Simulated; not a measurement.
# CH₇AlBFSi: a spread of methods and bases

Aim: run CH₇AlBFSi under a spread of inputs, and see what each costs and gives.

Method: the settings change from run to run; program: unnamed code, Gaussian basis.

**1. The relaxed structure**

The structure was relaxed beforehand with PBE0-D4 in a triple-zeta def2 set.

12 atoms, charge 0, spin multiplicity 1.

Atoms are counted from 1 here; the program's logs count them from 0.

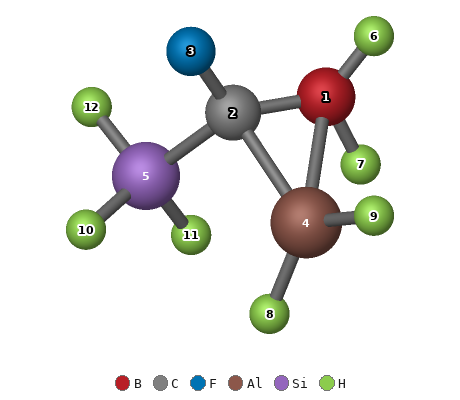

The structure; boron red, carbon grey, fluorine blue, aluminium brown, silicon purple, hydrogen green; atoms are numbered from 1 in the order of the file.

**2. r2SCAN50/def2-mTZVPP**

Options: charge +1, multiplicity 2, atoms shaken by 0.08 Å, D3(BJ) with three-body dispersion.

The input, in.yaml:

```yaml
crystal:
  periodic: [false, false, false]
  atoms:
    - {symbol: B, position_ang: [-0.972150, 1.226440, 0.037571]}
    - {symbol: C, position_ang: [0.579834, 0.598994, -0.037465]}
    - {symbol: F, position_ang: [1.360816, 1.685191, -0.631485]}
    - {symbol: Al, position_ang: [-0.778002, -0.540818, -1.408365]}
    - {symbol: Si, position_ang: [1.113895, -0.464151, 1.069746]}
    - {symbol: H, position_ang: [-1.655727, 2.295774, -0.206069]}
    - {symbol: H, position_ang: [-1.915611, 0.342656, 0.184250]}
    - {symbol: H, position_ang: [-0.582238, -1.945977, -0.909899]}
    - {symbol: H, position_ang: [-1.368611, -0.203515, -2.737554]}
    - {symbol: H, position_ang: [2.160145, -1.377680, 0.266806]}
    - {symbol: H, position_ang: [0.071993, -1.411527, 1.779462]}
    - {symbol: H, position_ang: [2.102057, 0.214983, 2.100532]}
basis:
  gaussian: {orbitals: def2-mTZVPP}
total_charge: 1
magnetization: {spin_polarized: true, initial_magnetization: 1}
hamiltonian: {xc: {name: r2SCAN50}, dispersion: d3bjatm}
```

Launch:

```console
dft run in.yaml --threads 4 --pin off --events-out ev --progress --plain --max-ram 10444MiB
```

The log of the run:

```text
Functional definition: r2SCAN50
  name "r2SCAN50"
  cite "Bursch, Neugebauer, Ehlert & Grimme, J. Chem. Phys. 156, 134105 (2022) doi:10.1063/5.0086040"
  cite "Furness, Kaplan, Ning, Perdew & Sun, J. Phys. Chem. Lett. 11, 8208 (2020) doi:10.1021/acs.jpclett.0c02405"
  cite "Furness, Kaplan, Ning, Perdew & Sun, J. Phys. Chem. Lett. 11, 9248 (2020) doi:10.1021/acs.jpclett.0c03077"
  parent r2scan
  parameter a = 0.5
  parameter k0 = 0.174
  parameter k1 = 0.065
  parameter a1 = 4.9479
  exchange = (1 - a)*r2scan_x(k0 = k0, k1 = k1, a1 = a1) + a*exact_x
  correlation = r2scan_c
1578 factors; their error is unknown
mean field evaluation 1: about -18990.8937 eV, gradient 4.5e1 eV
mean field evaluation 2: about -18976.8935 eV, gradient 7.4e1 eV
mean field evaluation 4: about -19001.4641 eV, gradient 6.4e0 eV
mean field evaluation 8: about -19001.8050 eV, gradient 2.3e-1 eV
mean field evaluation 16: about -19002.0674 eV, gradient 5.7e-3 eV
mean field -19002.06744147 eV, -698.3130984100 hartree, gradient 5.2e-5 eV, S^2 0.770030; 0 other end points of the search recorded, 0 dependent functions left out
reference -19002.06745239 eV, -698.3130988115 hartree; 27, 26 occupied and 119, 120 virtual orbitals, 1578 factors
Total energy: -19002.17166125 eV, -698.3169284165 hartree
```

Run time: 14 s. Hardware: 4 threads, shared host; peak memory 0.61 GiB.

⟨S²⟩ 0.770.

**3. MP2/aug-cc-pVTZ**

This run has atoms shaken by 0.08 Å, correlated electrons set to all.

The input, in.yaml:

```yaml
crystal:
  periodic: [false, false, false]
  atoms:
    - {symbol: B, position_ang: [-0.982862, 1.198253, 0.010637]}
    - {symbol: C, position_ang: [0.378262, 0.576124, -0.047296]}
    - {symbol: F, position_ang: [1.326948, 1.458604, -0.449886]}
    - {symbol: Al, position_ang: [-0.612949, -0.702870, -1.340802]}
    - {symbol: Si, position_ang: [1.357146, -0.457735, 1.021014]}
    - {symbol: H, position_ang: [-1.332114, 2.253204, -0.181078]}
    - {symbol: H, position_ang: [-1.958353, 0.123892, 0.414716]}
    - {symbol: H, position_ang: [-0.556449, -2.009454, -0.870418]}
    - {symbol: H, position_ang: [-1.320108, -0.163557, -2.595480]}
    - {symbol: H, position_ang: [2.199638, -1.447355, 0.281663]}
    - {symbol: H, position_ang: [0.256420, -1.447411, 1.695136]}
    - {symbol: H, position_ang: [1.947928, 0.241973, 2.160956]}
basis:
  gaussian: {orbitals: aug-cc-pVTZ}
hamiltonian: {xc: {name: HF}}
correlation: {method: mp2, electrons: all}
```

Same command.

The log of the run:

```text
Functional definition: HF
  name "HF"
  cite "Fock, Z. Phys. 61, 126 (1930) doi:10.1007/BF01340294"
  parent pbe
  exchange = exact_x
  correlation = 0
2270 factors; integrals over basis functions are off by at most 1.2e-3 eV
mean field evaluation 1: about -18959.5727 eV, gradient 3.2e1 eV
mean field evaluation 2: about -18959.7762 eV, gradient 3.2e1 eV
mean field evaluation 4: about -18963.2371 eV, gradient 4.4e0 eV
mean field evaluation 8: about -18963.3069 eV, gradient 2.9e-1 eV
mean field -18963.30736355 eV, -696.8886918192 hartree, gradient 2.9e-6 eV, S^2 0.000000; 0 other end points of the search recorded, 0 dependent functions left out
reference -18963.30736355 eV, -696.8886918192 hartree; 27, 27 occupied and 372, 372 virtual orbitals, 2270 factors
second order -25.74457526 eV of doubles, -0.00000000 eV of singles
Total energy: -18989.05193881 eV, -697.8347875096 hartree
```

Wall time 43 s (4 threads, shared host); peak memory 2.1 GiB.

**4. wB97X-V/def2-SVPD**

Options: charge +1, multiplicity 2, a point charge of 2.00 e beside it.

The input, in.yaml:

```yaml
crystal:
  periodic: [false, false, false]
  atoms:
    - {symbol: B, position_ang: [-1.031333, 1.173644, 0.085011]}
    - {symbol: C, position_ang: [0.361937, 0.720904, -0.021322]}
    - {symbol: F, position_ang: [1.328049, 1.585544, -0.497708]}
    - {symbol: Al, position_ang: [-0.725784, -0.564784, -1.313277]}
    - {symbol: Si, position_ang: [1.178646, -0.576815, 1.090882]}
    - {symbol: H, position_ang: [-1.489496, 2.231717, -0.208240]}
    - {symbol: H, position_ang: [-1.820043, 0.232278, 0.271217]}
    - {symbol: H, position_ang: [-0.575355, -2.069775, -0.860492]}
    - {symbol: H, position_ang: [-1.342537, -0.119295, -2.697613]}
    - {symbol: H, position_ang: [2.136615, -1.428687, 0.339395]}
    - {symbol: H, position_ang: [0.132582, -1.419822, 1.716706]}
    - {symbol: H, position_ang: [1.923722, 0.179790, 2.129239]}
basis:
  gaussian: {orbitals: def2-SVPD, point_charges: [{charge: 2.00, position_ang: [6.479, 0.975, -0.217]}]}
total_charge: 1
magnetization: {spin_polarized: true, initial_magnetization: 1}
hamiltonian: {xc: {name: wB97X-V}}
output: {forces: true}
```

Launched as before.

The log of the run, shortened:

```text
Functional definition: wB97X-V
  name "wB97X-V"
  cite "Mardirossian & Head-Gordon, Phys. Chem. Chem. Phys. 16, 9904 (2014) doi:10.1039/C3CP54374A"
  cite "Becke, J. Chem. Phys. 107, 8554 (1997) doi:10.1063/1.475007"
  cite "Vydrov & Van Voorhis, J. Chem. Phys. 133, 244103 (2010) doi:10.1063/1.3521275"
[...]
      + integral(e_c_pw_opposite_spin*poly(b97_u_opposite, cos0, cos1)) + vv10(b, c)
1436 factors; their error is unknown
635 factors; integrals over basis functions are off by at most 1.1e-5 eV
[...]
mean field -18992.42757866 eV, -697.9588399858 hartree, gradient 2.7e-5 eV, S^2 0.756523; 2 other end points of the search recorded, 0 dependent functions left out
[...]
reference -18992.42757597 eV, -697.9588398869 hartree; 27, 26 occupied and 140, 141 virtual orbitals, 1436 factors
Total energy: -18992.42757597 eV, -697.9588398869 hartree
[...]
Atom 2 at     1.328049     1.585544    -0.497708 Å, force    -1.098871    -0.839008     0.237537 eV/Å
Atom 3 at    -0.725784    -0.564784    -1.313277 Å, force    -1.477660    -2.090069    -1.166040 eV/Å
Atom 4 at     1.178646    -0.576815     1.090882 Å, force     0.275668    -1.301225     1.354902 eV/Å
Atom 5 at    -1.489496     2.231717    -0.208240 Å, force     0.139502     0.328816     0.352181 eV/Å
Atom 6 at    -1.820043     0.232278     0.271217 Å, force     0.039110     0.050338    -0.279127 eV/Å
Atom 7 at    -0.575355    -2.069775    -0.860492 Å, force     0.355386     0.333331     0.297958 eV/Å
Atom 8 at    -1.342537    -0.119295    -2.697613 Å, force     0.221146     0.676001     0.205114 eV/Å
Atom 9 at     2.136615    -1.428687     0.339395 Å, force     0.041180     0.156496    -0.343695 eV/Å
Atom 10 at     0.132582    -1.419822     1.716706 Å, force    -0.081266     0.116440    -0.113703 eV/Å
Atom 11 at     1.923722     0.179790     2.129239 Å, force     0.049166     0.325095    -0.123244 eV/Å
Dipole moment:    -1.030737    -0.227836    -0.082626 e Å
```

It took 39 s on 4 threads, shared host; peak memory 0.92 GiB.

Largest force 4.297 eV/Å, ⟨S²⟩ 0.757.

**5. PBE-QIDH/def2-TZVP**

Options: charge +1, multiplicity 2, the search for lower states set to off.

in.yaml, as its differences from that of step 4:

```diff
@@ -16,6 +16,7 @@
 basis:
-  gaussian: {orbitals: def2-SVPD, point_charges: [{charge: 2.00, position_ang: [6.479, 0.975, -0.217]}]}
+  gaussian: {orbitals: def2-TZVP}
 total_charge: 1
 magnetization: {spin_polarized: true, initial_magnetization: 1}
-hamiltonian: {xc: {name: wB97X-V}}
+hamiltonian: {xc: {name: PBE-QIDH}}
+scf: {lower_state_search: off}
 output: {forces: true}
```

The command is unchanged.

The log of the run, shortened:

```text
Functional definition: PBE-QIDH
  name "PBE-QIDH"
  cite "Brémond, Sancho-García, Pérez-Jiménez & Adamo, J. Chem. Phys. 141, 031101 (2014) doi:10.1063/1.4890314"
  cite "Perdew, Burke & Ernzerhof, Phys. Rev. Lett. 77, 3865 (1996) doi:10.1103/PhysRevLett.77.3865"
[...]
1397 factors; integrals over basis functions are off by at most 9.3e-4 eV
[...]
mean field -18985.88669672 eV, -697.7184670081 hartree, gradient 2.9e-6 eV, S^2 0.760785; 0 other end points of the search recorded, 0 dependent functions left out
13 core orbitals not correlated: weight in the atoms' cores, before any rotation towards them, 1.000 or more for the frozen orbitals, at most 0.000 for the correlated occupied ones
reference -18985.88671361 eV, -697.7184676288 hartree; 14, 13 occupied and 182, 183 virtual orbitals, 1397 factors
second order -21.06986418 eV of doubles, -0.00000000 eV of singles
[...]
Atom 3 at    -0.725784    -0.564784    -1.313277 Å, force    -0.968356    -1.856628    -0.982848 eV/Å
Atom 4 at     1.178646    -0.576815     1.090882 Å, force     0.881145    -1.221027     1.211065 eV/Å
Atom 5 at    -1.489496     2.231717    -0.208240 Å, force     0.283663    -0.049903     0.459523 eV/Å
Atom 6 at    -1.820043     0.232278     0.271217 Å, force     0.223418     0.216454    -0.297408 eV/Å
Atom 7 at    -0.575355    -2.069775    -0.860492 Å, force     0.217760     0.441684     0.216359 eV/Å
Atom 8 at    -1.342537    -0.119295    -2.697613 Å, force     0.204792     0.548728     0.347806 eV/Å
Atom 9 at     2.136615    -1.428687     0.339395 Å, force    -0.246586     0.283081    -0.200613 eV/Å
Atom 10 at     0.132582    -1.419822     1.716706 Å, force    -0.061296     0.277070    -0.256818 eV/Å
Atom 11 at     1.923722     0.179790     2.129239 Å, force    -0.205546     0.208758    -0.295119 eV/Å
Dipole moment:    -0.482467    -0.128329    -0.020042 e Å
Checks for a lower state left out: starts, cluster_reference, orbital_swaps, neighbouring_geometries, increment
```

Run time: 56 s. Hardware: 4 threads, shared host; peak memory 1.1 GiB.

Largest force 4.754 eV/Å, ⟨S²⟩ 0.761.

**6. PBE/pcseg-2**

Set apart from the defaults: multiplicity 3, a point charge of 1.00 e beside it, relativity set to scalar, high accuracy.

in.yaml, as its differences from that of step 5:

```diff
@@ -16,7 +16,6 @@
 basis:
-  gaussian: {orbitals: def2-TZVP}
-total_charge: 1
-magnetization: {spin_polarized: true, initial_magnetization: 1}
-hamiltonian: {xc: {name: PBE-QIDH}}
-scf: {lower_state_search: off}
+  gaussian: {orbitals: pcseg-2, point_charges: [{charge: 1.00, position_ang: [5.252, 0.682, -0.984]}]}
+magnetization: {spin_polarized: true, initial_magnetization: 2}
+hamiltonian: {xc: {name: PBE}, pseudopotentials: {relativity: scalar}}
+accuracy: high
 output: {forces: true}
```

Launched as before.

The log of the run, shortened:

```text
Functional definition: PBE
  name "PBE"
  cite "Perdew, Burke & Ernzerhof, Phys. Rev. Lett. 77, 3865 (1996) doi:10.1103/PhysRevLett.77.3865"
  parent pbe
[...]
4751 factors; integrals over basis functions are off by at most 2.1e-8 eV
[...]
mean field -19032.38552159 eV, -699.4272673043 hartree, gradient 1.8e-8 eV, S^2 2.004829; 6 other end points of the search recorded, 0 dependent functions left out
[...]
reference -19032.38552731 eV, -699.4272675146 hartree; 28, 26 occupied and 228, 230 virtual orbitals, 4751 factors
Total energy: -19032.38552731 eV, -699.4272675146 hartree
Relativity: scalar
Atom 0 at    -1.031333     1.173644     0.085011 Å, force    -3.877962     0.161069    -0.110993 eV/Å
Atom 1 at     0.361937     0.720904    -0.021322 Å, force     4.004957    -0.834363    -0.213481 eV/Å
Atom 2 at     1.328049     1.585544    -0.497708 Å, force     0.021829     0.107725    -0.268231 eV/Å
Atom 3 at    -0.725784    -0.564784    -1.313277 Å, force    -0.838833    -0.208148    -0.335106 eV/Å
Atom 4 at     1.178646    -0.576815     1.090882 Å, force    -0.259477    -0.133846     0.549549 eV/Å
Atom 5 at    -1.489496     2.231717    -0.208240 Å, force     0.128897     0.228985     0.177486 eV/Å
Atom 6 at    -1.820043     0.232278     0.271217 Å, force     0.097774     0.187310     0.117834 eV/Å
Atom 7 at    -0.575355    -2.069775    -0.860492 Å, force     0.051462    -0.024294     0.305772 eV/Å
Atom 8 at    -1.342537    -0.119295    -2.697613 Å, force     0.312663     0.375576    -0.201421 eV/Å
Atom 9 at     2.136615    -1.428687     0.339395 Å, force     0.187160     0.016175    -0.227956 eV/Å
Atom 10 at     0.132582    -1.419822     1.716706 Å, force     0.009385    -0.031818    -0.004315 eV/Å
Atom 11 at     1.923722     0.179790     2.129239 Å, force     0.227190     0.140472     0.202938 eV/Å
Dipole moment:    -0.201128    -0.254621     0.166066 e Å
```

It took 71 s on 4 threads, shared host; peak memory 2.1 GiB.

Largest force 4.097 eV/Å, dipole 1.75 D, ⟨S²⟩ 2.005.

(Continued in part 2 of 2.)
